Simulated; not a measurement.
**Bi2Te3 (Tellurobismuthite, R-3m): zone-centre modes under pressure**

Wanted: Grüneisen parameters and pressure coefficients of the modes of Bi2Te3 (Tellurobismuthite, R-3m).

Main program and level: unnamed code; DFT PBEsol+D3(BJ), scalar-relativistic, plane waves, PAW; PAW set soft_1.

**What experiment says.**

For Bi2Te3, tetradymite (bulk crystal), “Phonon mode calculations and Raman spectroscopy of the bulk-insulating topological insulator BiSbTeSe2” (2018, arxiv:1811.12168) quotes earlier work: Raman mode (Eg (low)) 35.8 cm⁻¹ [comparison value; measurement temperature not stated]; Raman mode (A1g (low)) 62.5 cm⁻¹ [comparison value; measurement temperature not stated]; Raman mode (Eg (high)) 103 cm⁻¹ [comparison value; measurement temperature not stated]; Raman mode (A1g (high)) 134 cm⁻¹ [comparison value; measurement temperature not stated].

“Revealing electrically undetectable room temperature surface-mobility of bulky topological insulators by spectroscopic techniques” (2019, arxiv:1905.01429) reports for Bi2Te3, rhombohedral tetradymite, by terahertz time-domain spectroscopy (single crystal cleaved to 6 micrometre thickness, 300 K): infrared mode (Eu infrared-active phonon (alpha phonon), TO at Gamma) 1.7 THz [Asymmetric Fano-like line; bulk spectrum extracted by transfer-matrix modelling of …].

### Step 1. The structure

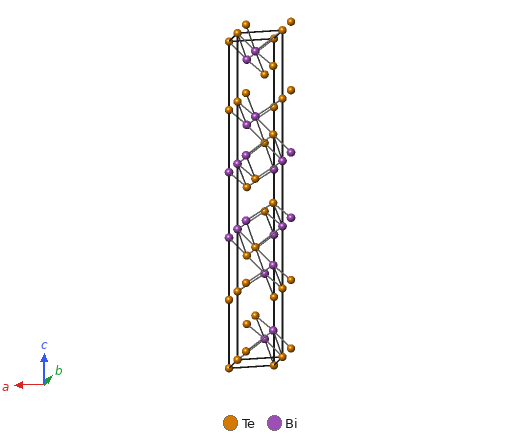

Start, viewed from a free direction; tellurium orange, bismuth purple. 1×2×1 cells are drawn. This picture shows the conventional cell, with its axes. Bonds to atoms that aren't drawn are left out. Some periodic images of atoms are drawn too.

### Step 2. Relaxation

Harmonic phonons are second derivatives at a point where the forces vanish, and they are wanted at zero stress, so atoms and cell are relaxed first.

The input, input.yaml:

```yaml
crystal:
  lattice:
    - [2.193, 1.2661291403, 10.1656666667]
    - [-2.193, 1.2661291403, 10.1656666667]
    - [0.0, -2.5322582807, 10.1656666667]
  atoms:
    - { symbol: Te, position: [1.0, 0.0, 0.0] }
    - { symbol: Te, position: [0.2095, 0.2095, 0.2095] }
    - { symbol: Te, position: [0.7905, 0.7905, 0.7905] }
    - { symbol: Bi, position: [0.4, 0.4, 0.4] }
    - { symbol: Bi, position: [0.6, 0.6, 0.6] }
kpoints:
  mp_grid: { grid: [9, 9, 9] }
hamiltonian:
  xc: pbesol
  dispersion: d3bj
  pseudopotentials: { kind: paw, paw: { folder: soft_1 }, xc_functional: pbe }
scf:
  occupations: { method: gaussian, width: 0.01 }
output:
  forces: true
  stress: true
  eigenvalues: true
  write_density: true
  write_potential: true
  elf: true
  volumetric_format: npy
relax:
  adjacent_minimum: "off"
  f_tol: 0.005
  max_steps: 80
  cell: { stress_tol: 0.05 }
```

On the command line:

```
$ dft run input.yaml --threads 8 --pin off --max-ram 16384MiB --backend cpu --events-out ev --progress --plain --runs-dir out
```

Numbers of over 12 decimals in the logs are rounded to 6 here.

What it wrote:

```text
basis.fft_grid_basis auto: the FFT boxes are laid along the combinations [[1, -1, 0], [0, 1, 0], [0, -1, 1]] of the cell's own vectors, 4.386, 10.476 and 4.386 Å long. The dense box has 30×72×30 points. Along the cell's own vectors, as sized, it would have 72×72×72, 5.76 times as many. Of the 12 symmetry operations that the crystal satisfies within crystal.symmetry.tolerance (time reversal apart; of a slab, those tha [...]
Engine: dft, aarch64-unknown-linux-gnu
Pseudopotentials: kind: paw
Pseudopotential: Te, paw, valence charge 16, recommended cutoff 420 eV (normal), soft_1/Te.paw
Pseudopotential: Bi, paw, valence charge 15, recommended cutoff 420 eV (normal), soft_1/Bi.paw
Functional definition: PBEsol
  exchange = pbesol_x
  correlation = pbesol_c
Crystal: 5 atoms, lattice volume = 169.357 Å³
Basis set: ecut = 420 eV, 3345 PW (Γ), FFT grids on a1−a2, a2, −a2+a3, exchange–correlation on 60×144×60 points (8 copies of the dense FFT grid, shifted against one another)
Bands: 47, of which v1, the nominal top of the filled ones, is band 39 counted from 1 (38 counted from 0)
Symmetry: 12 space group operations
Space group: R-3m (ITA 166), of the structure as read, at distance tolerance 5.5e-5 Å
k-points: 85 of 729
Non-local potential: Te, projectors of the file, l = 0: 2, l = 1: 2, l = 2: 2, l = 3: 1
Non-local potential: Bi, projectors of the file, l = 0: 2, l = 1: 2, l = 2: 2, l = 3: 1
PAW form: soft (Blöchl's): semilocal exchange-correlation on the pseudo side does not see the compensation charge
PAW frozen core: Te, regenerated for the run's functional, and the local potential with it (the file was generated under x = pbe(κ = 0.804, μ = 0.219515), c = pbe(β = 0.066725))
PAW frozen core: Bi, regenerated for the run's functional, and the local potential with it (the file was generated under x = pbe(κ = 0.804, μ = 0.219515), c = pbe(β = 0.066725))
PAW one-centre angular grid: Te, 590 points (default); XC on 64 Gauss nodes
PAW one-centre angular grid: Bi, 590 points (default); XC on 64 Gauss nodes
Initial density: superposition of atomic densities (chi_scale 0.1, normalization cell, long waves kept (reshape's long-wave potential 0.06 eV rms))
Initial wavefunctions: pseudopotential atomic-orbital guess
Functional: x = pbesol(κ = 0.804, μ = 0.123457), c = pbesol(β = 0.046)
SCF iter   1: F=—  HF=-45197.168106 eV  |F-HF|=—  |Δ(HF+E_count)|=         —  Δρ=1.48e-2  dr2=5.93e-1  ethr=3.10e-3  ⟨swp⟩=10.4  Hψ=18284  notcnv=0
preconditioner: auto → Resta (q_TF=auto, 2.398 Å⁻¹)  ε∞=4.2  [insulator: Δε(μ)=0.286 eV  Ē_g=8.456 eV  σ=0.010 eV  W_gap=1.00  n_scr=42 (ndim 8)  ℏωp=15.1 eV  f_vac=0.007  D(μ)=0.00/eV (n_scr^D=0)  ε∞_Penn≈4.2]
SCF iter   2: F=—  HF=-45197.088695 eV  |F-HF|=—  |Δ(HF+E_count)|=   7.94e-2  Δρ=9.14e-3  dr2=2.29e-1  ethr=7.60e-4  ⟨swp⟩=2.0  Hψ=5194  notcnv=0  defer=143
SCF iter   3: F=—  HF=-45197.040324 eV  |F-HF|=—  |Δ(HF+E_count)|=   4.84e-2  Δρ=8.36e-4  dr2=8.59e-4  ethr=2.94e-4  ⟨swp⟩=3.0  Hψ=5778  notcnv=0  defer=148
SCF iter   4: F=—  HF=-45197.040714 eV  |F-HF|=—  |Δ(HF+E_count)|=   3.90e-4  Δρ=2.50e-4  dr2=1.09e-4  ethr=1.10e-6  ⟨swp⟩=2.1  Hψ=6352  notcnv=0  defer=148
SCF iter   5: F=—  HF=-45197.040778 eV  |F-HF|=—  |Δ(HF+E_count)|=   6.34e-5  Δρ=6.95e-5  dr2=1.26e-5  ethr=1.40e-7  ⟨swp⟩=2.3  Hψ=5480  notcnv=0  defer=148
SCF iter   6: F=—  HF=-45197.040785 eV  |F-HF|=—  |Δ(HF+E_count)|=   7.79e-6  Δρ=1.86e-5  dr2=9.36e-7  ethr=1.62e-8  ⟨swp⟩=2.0  Hψ=5159  notcnv=0  defer=148
SCF iter   7: F=-45197.040786 eV  HF=-45197.040786 eV  |F-HF|=2.77e-8  |Δ(HF+E_count)|=   7.86e-7  Δρ=4.55e-6  dr2=7.41e-8  ethr=1.28e-10  ⟨swp⟩=17.5  Hψ=32451  notcnv=0
SCF 1 converged in 7 iterations: F = -45197.040786 eV  dr2 = 7.41e-8
  greatest PAW one-centre occupation: 0.998 electrons in one spin orbital (limit 2), on the Te atom at site 2 (counted from 0), in its partial waves of l = 2
relax step   1: F+E_penalty+E_count = -45197.04078612 eV  Δ(F+E_penalty+E_count) = +0.000e0 eV  max|allowed force component| = 1.249e-1 eV/Å  Δτ_max = 0.0000 Å  P = -2.656 GPa  Ω = 169.357 Å³  (7 SCF iters, dr2 threshold 1.00e-7 eV, accepted)
Crystal: 5 atoms, lattice volume = 155.379 Å³
Basis set: ecut = 420 eV, 3033 PW (Γ), FFT grids on a1−a2, a2, −a2+a3, exchange–correlation on 60×144×60 points (8 copies of the dense FFT grid, shifted against one another)
Initial density: handed on by an earlier stage of this run
Initial wavefunctions: those handed on with the density
iter 1 solved again at ethr=1.49e-5 eV; its pass at ethr=3.10e-3 eV (dr2=1.16e-2 eV) is discarded
SCF iter   1: F=—  HF=-45197.079053 eV  |F-HF|=—  |Δ(HF+E_count)|=         —  Δρ=1.67e-3  dr2=1.06e-2  ethr=1.49e-5  ⟨swp⟩=3.2  Hψ=23873  notcnv=0
preconditioner: auto → Resta (q_TF=auto, 2.432 Å⁻¹)  ε∞=4.2  [insulator: Δε(μ)=0.169 eV  Ē_g=8.798 eV  σ=0.010 eV  W_gap=1.00  n_scr=42 (ndim 8)  ℏωp=15.8 eV  f_vac=0.006  D(μ)=0.00/eV (n_scr^D=0)  ε∞_Penn≈4.2]
SCF iter   2: F=—  HF=-45197.078038 eV  |F-HF|=—  |Δ(HF+E_count)|=   1.02e-3  Δρ=1.01e-3  dr2=2.83e-3  ethr=1.37e-5  ⟨swp⟩=2.6  Hψ=4750  notcnv=0
SCF iter   3: F=—  HF=-45197.077634 eV  |F-HF|=—  |Δ(HF+E_count)|=   4.03e-4  Δρ=2.49e-4  dr2=1.80e-4  ethr=3.63e-6  ⟨swp⟩=2.9  Hψ=6159  notcnv=0
SCF iter   4: F=—  HF=-45197.077635 eV  |F-HF|=—  |Δ(HF+E_count)|=   6.77e-7  Δρ=5.43e-5  dr2=5.53e-6  ethr=2.31e-7  ⟨swp⟩=2.6  Hψ=6238  notcnv=0
SCF iter   5: F=—  HF=-45197.077639 eV  |F-HF|=—  |Δ(HF+E_count)|=   4.19e-6  Δρ=2.06e-5  dr2=6.08e-7  ethr=7.10e-9  ⟨swp⟩=2.0  Hψ=7310  notcnv=0
SCF iter   6: F=-45197.077639 eV  HF=-45197.077639 eV  |F-HF|=5.96e-8  |Δ(HF+E_count)|=   9.15e-9  Δρ=4.87e-6  dr2=4.17e-8  ethr=6.41e-10  ⟨swp⟩=11.2  Hψ=31405  notcnv=0
SCF 2 converged in 6 iterations: F = -45197.077639 eV  dr2 = 4.17e-8
relax step   2: F+E_penalty+E_count = -45197.07763935 eV  Δ(F+E_penalty+E_count) = -3.685e-2 eV  max|allowed force component| = 4.496e-1 eV/Å  Δτ_max = 0.0017 Å  P = +2.259 GPa  Ω = 155.379 Å³  energy of the carried Pulay correction = +2.075e-3 eV  (6 SCF iters, dr2 threshold 5.00e-7 eV, accepted)
Crystal: 5 atoms, lattice volume = 159.804 Å³
Basis set: ecut = 420 eV, 3117 PW (Γ), FFT grids on a1−a2, a2, −a2+a3, exchange–correlation on 60×144×60 points (8 copies of the dense FFT grid, shifted against one another)
iter 1 solved again at ethr=3.97e-6 eV; its pass at ethr=3.10e-3 eV (dr2=3.09e-3 eV) is discarded
SCF iter   1: F=—  HF=-45197.125477 eV  |F-HF|=—  |Δ(HF+E_count)|=         —  Δρ=1.35e-3  dr2=2.64e-3  ethr=3.97e-6  ⟨swp⟩=3.5  Hψ=23518  notcnv=0
preconditioner: auto → Resta (q_TF=auto, 2.421 Å⁻¹)  ε∞=4.2  [insulator: Δε(μ)=0.194 eV  Ē_g=8.623 eV  σ=0.010 eV  W_gap=1.00  n_scr=42 (ndim 8)  ℏωp=15.5 eV  f_vac=0.007  D(μ)=0.00/eV (n_scr^D=0)  ε∞_Penn≈4.2]
SCF iter   2: F=—  HF=-45197.125229 eV  |F-HF|=—  |Δ(HF+E_count)|=   2.48e-4  Δρ=7.92e-4  dr2=9.86e-4  ethr=3.38e-6  ⟨swp⟩=1.0  Hψ=3996  notcnv=0
SCF iter   3: F=—  HF=-45197.125095 eV  |F-HF|=—  |Δ(HF+E_count)|=   1.33e-4  Δρ=9.31e-5  dr2=1.53e-5  ethr=1.26e-6  ⟨swp⟩=2.0  Hψ=5421  notcnv=0
SCF iter   4: F=—  HF=-45197.125111 eV  |F-HF|=—  |Δ(HF+E_count)|=   1.56e-5  Δρ=2.80e-5  dr2=1.91e-6  ethr=1.96e-8  ⟨swp⟩=2.1  Hψ=6445  notcnv=0
iter 5 did not close the SCF: its close was put off for the readings that it lacked (scf_convergence_deferred on its scf_iter line)
SCF iter   5: F=-45197.125111 eV  HF=-45197.125111 eV  |F-HF|=4.41e-8  |Δ(HF+E_count)|=   4.50e-7  Δρ=7.03e-6  dr2=1.60e-7  ethr=2.45e-9  ⟨swp⟩=2.0  Hψ=6460  notcnv=0
SCF iter   6: F=-45197.125111 eV  HF=-45197.125111 eV  |F-HF|=9.05e-9  |Δ(HF+E_count)|=   3.27e-8  Δρ=2.47e-6  dr2=1.09e-8  ethr=2.05e-10  ⟨swp⟩=7.2  Hψ=26748  notcnv=0
SCF 3 converged in 6 iterations: F = -45197.125111 eV  dr2 = 1.09e-8
relax step   3: F+E_penalty+E_count = -45197.12511136 eV  Δ(F+E_penalty+E_count) = -4.747e-2 eV  max|allowed force component| = 4.764e-3 eV/Å  Δτ_max = 0.0539 Å  P = -0.149 GPa  Ω = 159.804 Å³  energy of the carried Pulay correction = +1.385e-3 eV  (6 SCF iters, dr2 threshold 5.00e-7 eV, accepted)
[...]
relax step   4: F+E_penalty+E_count = -45197.12676548 eV  Δ(F+E_penalty+E_count) = -1.654e-3 eV  max|allowed force component| = 1.050e-2 eV/Å  Δτ_max = 0.0054 Å  P = -0.030 GPa  Ω = 159.441 Å³  energy of the carried Pulay correction = +1.441e-3 eV  (6 SCF iters, dr2 threshold 4.02e-7 eV, accepted)
[...]
relax step   5: F+E_penalty+E_count = -45197.12690676 eV  Δ(F+E_penalty+E_count) = -1.413e-4 eV  max|allowed force component| = 5.413e-3 eV/Å  Δτ_max = 0.0039 Å  P = -0.004 GPa  Ω = 159.279 Å³  energy of the carried Pulay correction = +1.466e-3 eV  (6 SCF iters, accepted)
[...]
relax step   6: F+E_penalty+E_count = -45197.12691219 eV  Δ(F+E_penalty+E_count) = -5.427e-6 eV  max|allowed force component| = 7.034e-4 eV/Å  Δτ_max = 0.0009 Å  P = +0.000 GPa  Ω = 159.269 Å³  energy of the carried Pulay correction = +1.467e-3 eV  (6 SCF iters, accepted)
Initial wavefunctions: pseudopotential atomic-orbital guess (no wavefunctions were taken with the density)
iter 1 solved again at ethr=4.03e-7 eV; its pass at ethr=3.10e-3 eV (dr2=3.14e-4 eV) is discarded
SCF iter   1: F=—  HF=-45197.125496 eV  |F-HF|=—  |Δ(HF+E_count)|=         —  Δρ=5.90e-5  dr2=1.25e-6  ethr=4.03e-7  ⟨swp⟩=3.7  Hψ=29450  notcnv=0
preconditioner: auto → Resta (q_TF=auto, 2.422 Å⁻¹)  ε∞=4.2  [insulator: Δε(μ)=0.180 eV  Ē_g=8.641 eV  σ=0.010 eV  W_gap=1.00  n_scr=42 (ndim 8)  ℏωp=15.6 eV  f_vac=0.006  D(μ)=0.00/eV (n_scr^D=0)  ε∞_Penn≈4.2]
SCF iter   2: F=—  HF=-45197.125502 eV  |F-HF|=—  |Δ(HF+E_count)|=   5.67e-6  Δρ=2.92e-5  dr2=2.57e-7  ethr=1.60e-9  ⟨swp⟩=2.0  Hψ=7306  notcnv=0
SCF iter   3: F=—  HF=-45197.125502 eV  |F-HF|=—  |Δ(HF+E_count)|=   2.49e-7  Δρ=4.54e-6  dr2=7.12e-9  ethr=3.30e-10  ⟨swp⟩=2.0  Hψ=7310  notcnv=0
SCF iter   4: F=—  HF=-45197.125502 eV  |F-HF|=—  |Δ(HF+E_count)|=   8.91e-9  Δρ=3.90e-7  dr2=2.44e-10  ethr=9.12e-12  ⟨swp⟩=2.7  Hψ=7297  notcnv=0
iter 5 did not close the SCF: its close was put off for the readings that it lacked (scf_convergence_deferred on its scf_iter line)
SCF iter   5: F=-45197.125502 eV  HF=-45197.125502 eV  |F-HF|=1.46e-11  |Δ(HF+E_count)|=  5.82e-11  Δρ=1.03e-7  dr2=2.40e-11  ethr=1.00e-12  ⟨swp⟩=2.0  Hψ=7309  notcnv=0
SCF iter   6: F=-45197.125502 eV  HF=-45197.125502 eV  |F-HF|=7.28e-12  |Δ(HF+E_count)|=    0.00e0  Δρ=2.71e-8  dr2=1.82e-12  ethr=1.00e-12  ⟨swp⟩=5.1  Hψ=17607  notcnv=0
SCF 7 converged in 6 iterations: F = -45197.125502 eV  dr2 = 1.82e-12
relax step   7: F+E_penalty+E_count = -45197.12550239 eV  Δ(F+E_penalty+E_count) = +1.410e-3 eV  max|allowed force component| = 7.921e-4 eV/Å  Δτ_max = 0.0000 Å  P = -0.003 GPa  Ω = 159.269 Å³  stress off target by 4.30e-3 GPa  SCF on the basis re-selected at this cell (its energy is not comparable with the rows above)  (6 SCF iters)
basis re-selected at this cell: Δ(F+E_penalty+E_count) = +1.410e-3 eV, ΔP = -0.003 GPa vs the last step (what re-selecting the basis moved, of the pressure what is left beyond the Pulay correction that the steps carried, after the strain that the cell walked since its last selection, with what the two solves' SCF thresholds leave and, on support functions, any second-order correction that the steps lacked; it is no m [...]
SCF converged after 6 iterations
Free energy (F): -45197.125502 eV
Harris-Foulkes:  -45197.125502 eV  (|F-HF|=7.28e-12)
Internal energy: -45197.125502 eV  (E = F + TS)
E sigma→0 (E₀):  -45197.125502 eV
Fermi energy:    10.302494 eV
--- Per-component energies (eV) ---
  E_band       = -933.447081
  E_kinetic    = 1026.481849
  E_local      = -7277.834052  (includes V_loc(G=0)·N_el)
  E_nonlocal   = 1026.207674
  E_hartree    = 3318.623910
  E_xc         = -668.892924
  E_vxc        = -571.746309  (∫ρ·V_xc dr)
  E_paw        = -34795.605945  (= ΣΔE_a)
  E_vpaw       = -1773.804723  (= ΣTr[D̂ρ^β])
  E_aug_tail   = 0.000666  (compensation charges beyond the density's cutoff)
  E_ewald      = -7825.082077
  E_disp       = -2.328626  (pairwise vdW)
  E_core_change = 1.304022  (= ΣΔE_core)
  E_smearing   = -0.000000  (= −TS)
  E_closure    = -0.000000  (closes the sum)
  Σ components = -45197.125502   (vs F -45197.125502, Δ=0.00e0)
--- Forces (eV/Å), atoms counted from 1 ---
  atom   1  Te    -0.00000000     0.00000000     0.00000000
  atom   2  Te     0.00000000     0.00000000    -0.00006685
  atom   3  Te    -0.00000000    -0.00000000     0.00006685
  atom   4  Bi     0.00000000     0.00000000    -0.00079211
  atom   5  Bi    -0.00000000    -0.00000000     0.00079211
  max |Σ_I F_I| component: 2.31e-18 eV/Å
--- Stress (GPa, compression-positive) ---
       -0.001795       0.000000       0.000000
        0.000000      -0.001795       0.000000
        0.000000       0.000000      -0.004301
  P = ⅓ Tr σ = -0.0026 GPa (-0.026 kbar)
--- Band table (eV; the first three rows and the last of 85) ---
  k-point 0: bands = [... 35 lower, 8.2915, 9.2271, 9.2271, 10.2127, 10.3922, 10.6592, 10.6592, 12.1869, ... 4 higher]
  k-point 1: bands = [... 35 lower, 8.6884, 8.8360, 9.2592, 9.2768, 11.2746, 11.2975, 11.6390, 12.0274, ... 4 higher]
  k-point 2: bands = [... 35 lower, 8.1257, 9.0407, 9.3032, 9.6469, 11.1750, 11.5561, 11.6616, 12.5025, ... 4 higher]
  k-point 84: bands = [... 35 lower, 8.2142, 9.2947, 9.2974, 9.9017, 10.7820, 11.0022, 11.2629, 12.3184, ... 4 higher]
--- Relaxed structure (6 steps of the walk, 6 accepted, 1 SCFs on fresh bases) ---
  F+E_penalty+E_count = -45197.12550239 eV   max|allowed force component| = 7.921e-4 eV/Å   (the final SCF, on the basis selected at the relaxed cell)
  cell:  # Å, volume = 159.2693 Å³
    - [2.157892, 1.245860, 9.873749]
    - [-2.157892, 1.245860, 9.873749]
    - [0, -2.491719, 9.873749]
  atoms:
    - { symbol: Te, position: [1.0, 5.551115123125783e-17, 0.0] }
    - { symbol: Te, position: [0.207399, 0.207399, 0.207399] }
    - { symbol: Te, position: [0.792601, 0.792601, 0.792601] }
    - { symbol: Bi, position: [0.400729, 0.400729, 0.400729] }
    - { symbol: Bi, position: [0.599271, 0.599271, 0.599271] }
```

It took 43 s on 8 threads of Arm Neoverse V1, shared host; peak memory 0.97 GiB.

The steps of the relaxation:

| step | energy less that of the first step (eV) | largest force component (eV/Å) | pressure (GPa) | volume (Å³) |
| --- | --- | --- | --- | --- |
| 1 | 0.0000 | 0.1249 | -2.66 | 169.36 |
| 2 | -0.0369 | 0.4496 | 2.26 | 155.38 |
| 3 | -0.0843 | 0.0048 | -0.15 | 159.80 |
| 4 | -0.0860 | 0.0105 | -0.03 | 159.44 |
| 5 | -0.0861 | 0.0054 | 0.00 | 159.28 |
| 6 | -0.0861 | 0.0007 | 0.00 | 159.27 |
| 7* | -0.0847 | 0.0008 | 0.00 | 159.27 |

Relaxation steps marked * repeat the geometry before them on a plane-wave basis chosen anew for their cell, so energy and pressure can jump there.

The run keeps the 12 symmetry operations that it works with, so distortions that break them were not tested.

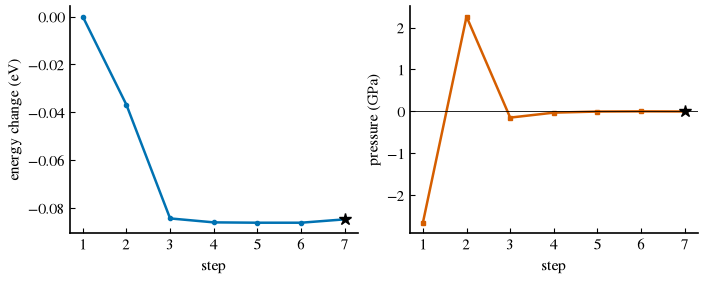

Energy and pressure along the relaxation. Stars mark steps on a basis chosen anew.

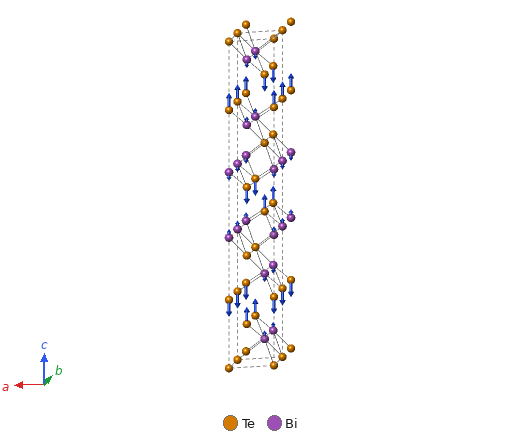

Displacements in the relaxation, exaggerated, measured against the changing cell; the longest in the cell stands for 0.06 Å. Bonds to atoms that aren't drawn are left out. 1×2×1 conventional cells are drawn. Some periodic images of atoms are drawn too.

| conventional cell, symmetrised | before | after | change |
| --- | --- | --- | --- |
| a (Å) | 4.386 | 4.316 | -1.6 % |
| b (Å) | 4.386 | 4.316 | -1.6 % |
| c (Å) | 30.497 | 29.621 | -2.9 % |
| volume (Å³/atom) | 33.87 | 31.85 | -6.0 % |

The atoms that moved most (Å, as changes of fractional coordinates times the final cell):

| atom | dx | dy | dz | length |
| --- | --- | --- | --- | --- |
| Te2 | 0.000 | 0.000 | -0.062 | 0.062 |
| Te3 | 0.000 | 0.000 | 0.062 | 0.062 |
| Bi4 | 0.000 | 0.000 | 0.022 | 0.022 |
| Bi5 | 0.000 | 0.000 | -0.022 | 0.022 |

Final coordinates:

```xyz
5
Lattice="2.1579 1.2459 9.8737 -2.1579 1.2459 9.8737 0.0000 -2.4917 9.8737" Properties=species:S:1:pos:R:3 pbc="T T T"
Te    2.1579    1.2459    9.8737
Te    0.0000    0.0000    6.1434
Te    0.0000    0.0000   23.4778
Bi    0.0000    0.0000   11.8701
Bi    0.0000    0.0000   17.7512
```

Numbers from this step:

```
pressure          : -0.002631 GPa
gap on the k-mesh : 0.1795 eV
volume per atom   : 31.85 Å³
```

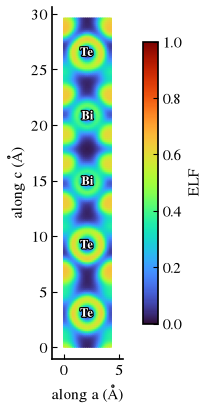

ELF in the ac plane of the conventional cell at fractional y = 0.000, with atoms of Te and Bi within 0.2 Å of it. It is the smooth field of the valence electrons, not physical close to the nuclei. The map starts off the cell's origin, so that atoms lie inside it.

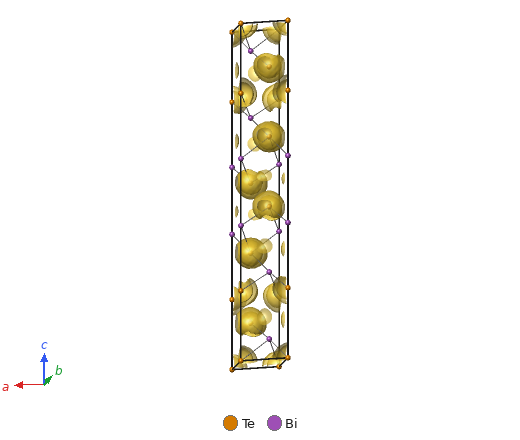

Surface of ELF = 0.57. Bonds to atoms that aren't drawn are left out.

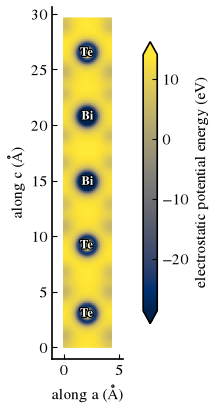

Electrostatic potential energy in the ac plane of the conventional cell at fractional y = 0.000, with atoms of Te and Bi within 0.2 Å of it. With pseudopotentials it is smooth inside the atoms' cores, unlike the true potential. The map starts off the cell's origin, so that atoms lie inside it.

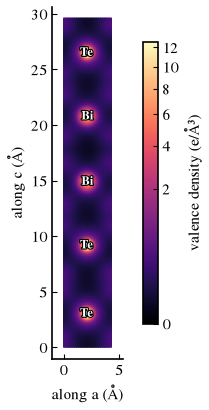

Valence density in the ac plane of the conventional cell at fractional y = 0.000, with atoms of Te and Bi within 0.2 Å of it. It is the smooth field of the valence electrons, not physical close to the nuclei. The map starts off the cell's origin, so that atoms lie inside it. The colour scale is stretched toward low values.

In this step the volume went from 33.87 to 31.85 Å³/atom.

(Part 1 of 3 ends here.)

[Logs are printed without paths, hosts, clocks, repeated set-up lines and the standing remarks that a program may print on its own settings, such as how far it seeks lower states.]

[Hosts, paths, dates, database ids (printed as entryN), source tags and the programs' standing remarks are cut or masked in the printed files.]
